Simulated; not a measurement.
# Run report: BN, single-point calculation

The run: single-point calculation of BN (P2₁, 4 atoms in the cell). Method and program: DFT PBE, scalar-relativistic, plane waves, PAW, no spin polarisation.

The structure derives from a Materials Project entry. Figures and captions count atoms from 1; the log counts them from 0 in places.

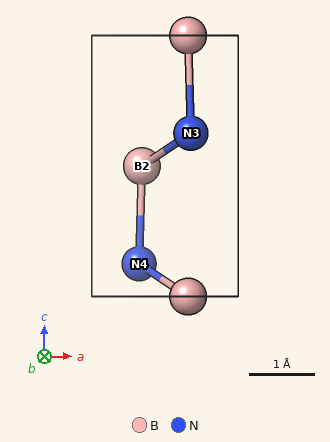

*The structure as given in the input (ball-and-stick view of the cell of the calculation, along the b axis; atoms are numbered from 1 in the order of the input).*

Near neighbours in the crystal (not all of them lie inside the picture): B has 4 N at 1.51 to 1.59 Å; N has 4 B at 1.51 to 1.59 Å.

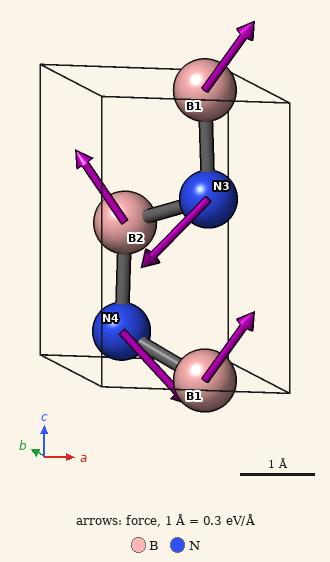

*Forces on the atoms as pink arrows (ball-and-stick view of the cell of the calculation, seen slightly off an axis; atoms are numbered from 1 in the order of the input).*

The largest act on N3, N4 (0.41 eV/Å); B1, B2 (0.36 eV/Å). The geometry is not a stationary point of this energy.

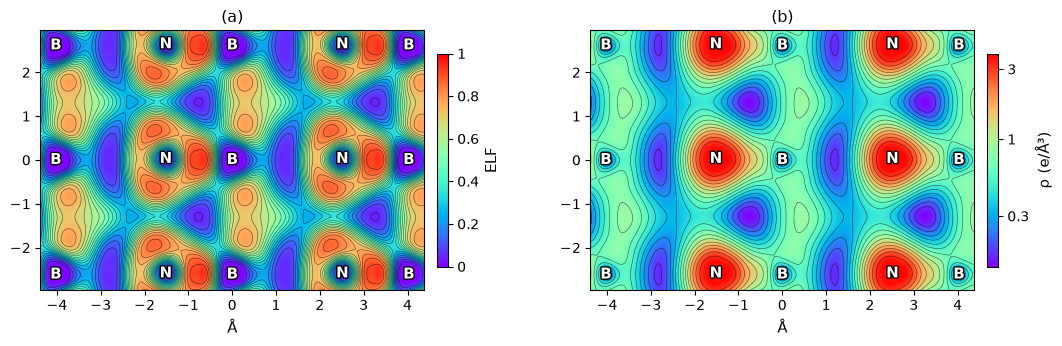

*(a) electron localisation function; (b) valence pseudo-density on the (100) plane of the conventional cell.*

The section cuts through B and N sites. Away from the nuclei the density in this plane falls to 0.14 e/Å³ at its lowest. In a PAW calculation such maps are meaningful between the atoms, not at the nuclei.

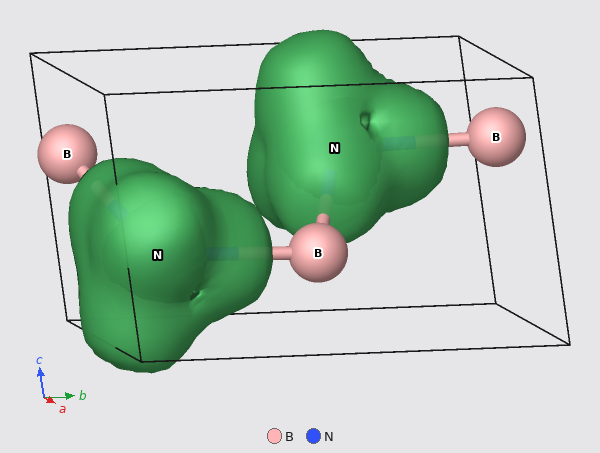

*Isosurface of the ELF at 0.7 (green), seen slightly off an axis. Only the valence region is drawn (cores and ρ < 0.01 e/Å³ removed). Sticks mark near contacts. The outline is the cell set on symmetry axes.*

Along the contacts the grid gives the following. B–N (1.59 Å): the ELF peaks at about 0.95 between the atoms (a polar covalent bond).

The input and output of the run follow.

Input file
```yaml
crystal:
  lattice:
    - [2.6142718227, 0.0, 0.0]
    - [-1.3071359114, 2.2640258108, 0.0]
    - [0.0, 0.0, 4.0272630002]
  atoms:
    - { symbol: B, position: [0.657525008, 0.3333333333, 0.9998064453] }
    - { symbol: B, position: [0.342474992, 0.6666666667, 0.4998064453] }
    - { symbol: "N", position: [0.6764528525, 0.3333333333, 0.6251935547] }
    - { symbol: "N", position: [0.3235471475, 0.6666666667, 0.1251935547] }
basis:
  ecutwfc: 520.0
kpoints:
  mp_grid: { grid: [12, 12, 6] }
hamiltonian:
  xc: pbe
scf:
  occupations: { method: gaussian, width: 0.05 }
output:
  forces: true
  stress: true
  eigenvalues: true
  write_density: true
  write_potential: true
  elf: true
  volumetric_format: npy
```

Launched with:
```bash
dft run input.yaml --threads 1 --pin off --max-ram 2048MiB --backend cpu --events-out ev --progress --plain --runs-dir out
```

Log
```
Engine: dft, x86_64-unknown-linux-gnu
Pseudopotentials: kind: paw
Pseudopotential: B, paw, valence charge 3, recommended cutoff 420 eV (normal), B.paw
Pseudopotential: N, paw, valence charge 5, recommended cutoff 420 eV (normal), N.paw
Functional definition: PBE
  parameter kappa = 0.804
  parameter beta = 0.06672455060314922
  exchange = pbe_x(kappa = kappa, mu = beta*pi^2/3)
  correlation = pbe_c(beta = beta)
Crystal: 4 atoms, lattice volume = 23.836 Å³
Basis set: ecut = 520 eV, 627 PW (Γ), exchange–correlation on 40×40×60 points (8 copies of the dense FFT grid, shifted against one another)
Bands: 12, of which v1, the nominal top of the filled ones, is band 8 counted from 1 (7 counted from 0)
Symmetry: 2 space group operations
Space group: P21 (ITA 4), of the structure as read, at distance tolerance 2.9e-5 Å
k-points: 296 of 864 (time reversal used)
Non-local potential: B, projectors of the file, l = 0: 2, l = 1: 2, l = 2: 1
Non-local potential: N, projectors of the file, l = 0: 2, l = 1: 2, l = 2: 1
PAW form: soft (Blöchl's): semilocal exchange-correlation on the pseudo side does not see the compensation charge
PAW one-centre angular grid: B, 110 points (default); XC on 64 Gauss nodes
PAW one-centre angular grid: N, 110 points (default); XC on 64 Gauss nodes
Initial density: superposition of atomic densities (neutral atoms: chi_scale 0, normalization atom), corrected by the library's trained network
Initial wavefunctions: pseudopotential atomic-orbital guess
Functional: x = pbe(κ = 0.804, μ = 0.2195149727645171), c = pbe(β = 0.06672455060314922)
SCF iter   1: F=—  HF=-1084.239321 eV  |F-HF|=—  |Δ(HF+E_count)|=         —  Δρ=2.70e-3  dr2=7.27e-4  ethr=1.77e-3  ⟨swp⟩=5.7  Hψ=19287  notcnv=0
preconditioner: auto → none  [insulator: Δε(μ)=5.387 eV  Ē_g=17.441 eV  σ=0.050 eV  W_gap=1.00  n_scr=2 (ndim 8)  ℏωp=30.4 eV  f_vac=0.000  D(μ)=0.00/eV (n_scr^D=0)  ε∞_Penn≈4.0]
SCF iter   2: F=—  HF=-1084.239678 eV  |F-HF|=—  |Δ(HF+E_count)|=   3.57e-4  Δρ=1.21e-3  dr2=1.23e-4  ethr=4.54e-6  ⟨swp⟩=2.0  Hψ=8132  notcnv=0
SCF iter   3: F=—  HF=-1084.239832 eV  |F-HF|=—  |Δ(HF+E_count)|=   1.54e-4  Δρ=4.06e-4  dr2=1.70e-5  ethr=7.69e-7  ⟨swp⟩=2.2  Hψ=5740  notcnv=0
SCF iter   4: F=—  HF=-1084.239852 eV  |F-HF|=—  |Δ(HF+E_count)|=   2.03e-5  Δρ=8.10e-5  dr2=6.24e-7  ethr=1.06e-7  ⟨swp⟩=2.0  Hψ=5649  notcnv=0
iter 5 did not close the SCF: its close was put off for the readings that it lacked (scf_convergence_deferred on its scf_iter line)
SCF iter   5: F=-1084.239853 eV  HF=-1084.239853 eV  |F-HF|=1.11e-8  |Δ(HF+E_count)|=   7.74e-7  Δρ=1.36e-5  dr2=1.70e-8  ethr=3.90e-9  ⟨swp⟩=2.0  Hψ=5838  notcnv=0
SCF iter   6: F=-1084.239853 eV  HF=-1084.239853 eV  |F-HF|=4.03e-10  |Δ(HF+E_count)|=   1.67e-8  Δρ=2.29e-6  dr2=4.66e-10  ethr=1.06e-10  ⟨swp⟩=5.4  Hψ=19299  notcnv=0
SCF 1 converged in 6 iterations: F = -1084.239853 eV  dr2 = 4.66e-10
  greatest PAW one-centre occupation: 0.788 electrons in one spin orbital (limit 2), on the N atom at site 3 (counted from 0), in its partial waves of l = 0
SCF converged after 6 iterations
Free energy (F): -1084.239853 eV
Harris-Foulkes:  -1084.239853 eV  (|F-HF|=4.03e-10)
Internal energy: -1084.239853 eV  (E = F + TS)
E sigma→0 (E₀):  -1084.239853 eV
Fermi energy:    13.919522 eV
--- Per-component energies (eV) ---
  E_band       = 51.559529
  E_kinetic    = 370.636969
  E_local      = -356.710707  (includes V_loc(G=0)·N_el)
  E_nonlocal   = 113.483504
  E_hartree    = 100.654249
  E_xc         = -186.717704
  E_vxc        = -232.228924  (∫ρ·V_xc dr)
  E_paw        = -412.941786  (= ΣΔE_a)
  E_vpaw       = -44.929950  (= ΣTr[D̂ρ^β])
  E_aug_tail   = 0.000018  (compensation charges beyond the density's cutoff)
  E_ewald      = -712.644396
  E_smearing   = -0.000000  (= −TS)
  E_closure    = -0.000000  (closes the sum)
  Σ components = -1084.239853   (vs F -1084.239853, Δ=0.00e0)
--- Forces (eV/Å), atoms counted from 1 ---
  atom   1  B      0.21003358    -0.00362018     0.29782637
  atom   2  B     -0.21003358     0.00362018     0.29782637
  atom   3  N     -0.28265314    -0.00417282    -0.29782123
  atom   4  N      0.28265314     0.00417282    -0.29782123
  max |Σ_I F_I| component: 1.03e-5 eV/Å
--- Stress (GPa, compression-positive) ---
      -20.125467       0.999956       0.000000
        0.999965     -19.926900       0.000000
        0.000000       0.000000      50.285748
  P = ⅓ Tr σ = 3.4111 GPa (34.111 kbar)
--- Band table (eV; the first three rows and the last of 296) ---
  k-point 0: bands = ["-9.1287", "-4.3911", "0.5452", "8.4825", "8.5485", "10.9951", "11.1149", "11.2247", "18.7308", "18.9297", "19.2990", "20.8362"]
  k-point 1: bands = ["-8.9454", "-5.0842", "1.5331", "8.6275", "8.6882", "10.3000", "10.8986", "10.9836", "18.9505", "19.1151", "19.3654", "20.5044"]
  k-point 2: bands = ["-8.4010", "-6.3494", "3.6491", "8.4802", "9.0485", "9.0924", "10.3512", "10.3850", "19.3094", "19.6898", "19.7724", "19.9796"]
  k-point 295: bands = ["-4.4544", "-4.4544", "1.2750", "1.2750", "7.2705", "7.2705", "7.9479", "7.9479", "17.7472", "17.7472", "21.8216", "21.8216"]
```

Summary

| quantity | value |
| --- | --- |
| outcome | converged |
| space group (tolerance 0.01 Å) | P2₁ (4) |
| electrons treated | 16 |
| free energy | −1084.2399 eV |
| Fermi energy | 13.920 eV |
| gap on the k-point mesh | 5.39 eV |
| pressure | 3.41 GPa |
| largest force (length of the vector) | 0.411 eV/Å |
| hardware | 1 thread of Intel Xeon @ 2.50GHz (Skylake/Cascade Lake), 16 GiB of memory available, shared host |
| wall time | 13 s |
| peak memory | 0.46 GiB |
